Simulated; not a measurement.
**Single-point calculation, with input and output: C4H3Cl**

- system: C4H3Cl, SMILES ClC=C1C=C1
- method: RKS PBE-QIDH (frozen core)/def2-TZVPP

The geometry comes from this level: PBE0-D4/def2-TZVP.

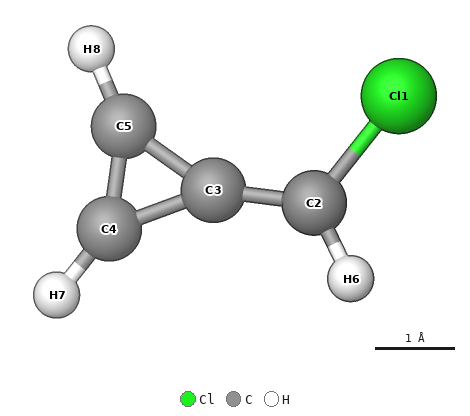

Fig. 1: The structure as given in the input (ball-and-stick view, seen at a tilt; atoms are numbered from 1 in the order of the input).

Input file
```yaml
crystal:
  periodic: [false, false, false]
  atoms:
    - {symbol: Cl, position_ang: [-1.793577, 0.903632, 1.792291]}
    - {symbol: C, position_ang: [-0.542405, 1.134515, 0.613663]}
    - {symbol: C, position_ang: [0.017163, 0.112320, -0.003009]}
    - {symbol: C, position_ang: [0.939392, -0.465910, -0.930956]}
    - {symbol: C, position_ang: [0.168081, -1.286343, -0.258577]}
    - {symbol: H, position_ang: [-0.273003, 2.164469, 0.437985]}
    - {symbol: H, position_ang: [1.716951, -0.324131, -1.663309]}
    - {symbol: H, position_ang: [-0.140403, -2.295652, -0.043889]}
basis:
  gaussian: {orbitals: def2-TZVPP}
hamiltonian: {xc: {name: PBE-QIDH}}
```

Run on 4 CPU threads, shared host.

The program's output
```
Functional definition: PBE-QIDH
  name "PBE-QIDH"
  cite "Brémond, Sancho-García, Pérez-Jiménez & Adamo, J. Chem. Phys. 141, 031101 (2014) doi:10.1063/1.4890314"
  cite "Perdew, Burke & Ernzerhof, Phys. Rev. Lett. 77, 3865 (1996) doi:10.1103/PhysRevLett.77.3865"
  parameter a = 3^(-1/3)
  parameter c = 1/3
  exchange = (1 - a)*pbe_x + a*exact_x
  correlation = (1 - c)*pbe_c + c*(mp2_os + mp2_ss)
1247 factors; integrals over basis functions are off by at most 9.5e-4 eV
mean field evaluation 1: about -16694.2184 eV, gradient 3.4e1 eV
mean field evaluation 2: about -16694.4794 eV, gradient 3.4e1 eV
mean field evaluation 4: about -16697.3122 eV, gradient 4.1e0 eV
mean field evaluation 8: about -16697.3573 eV, gradient 6.7e-2 eV
mean field evaluation 16: about -16697.3573 eV, gradient 4.2e-5 eV
mean field -16697.35728190 eV, -613.6165622346 hartree, gradient 6.6e-6 eV, S^2 0.000000; 0 other end points of the search recorded, 0 dependent functions left out
9 core orbitals not correlated: weight in the atoms' cores, before any rotation towards them, 1.000 or more for the frozen orbitals, at most 0.000 for the correlated occupied ones
reference -16697.35729357 eV, -613.6165626634 hartree; 13, 13 occupied and 186, 186 virtual orbitals, 1247 factors
second order -24.69480269 eV of doubles, -0.00000000 eV of singles
Total energy: -16705.58889447 eV, -613.9190684169 hartree
```

Results in brief

| quantity | value |
| --- | --- |
| outcome | converged |
| total energy | −16705.5889 eV |
| mean-field energy | −16697.3573 eV |
| SCF solution under orbital rotations | stable |
| wall time | 2.8 s (CPU time 9.4 s) |
| peak memory | 0.46 GiB |
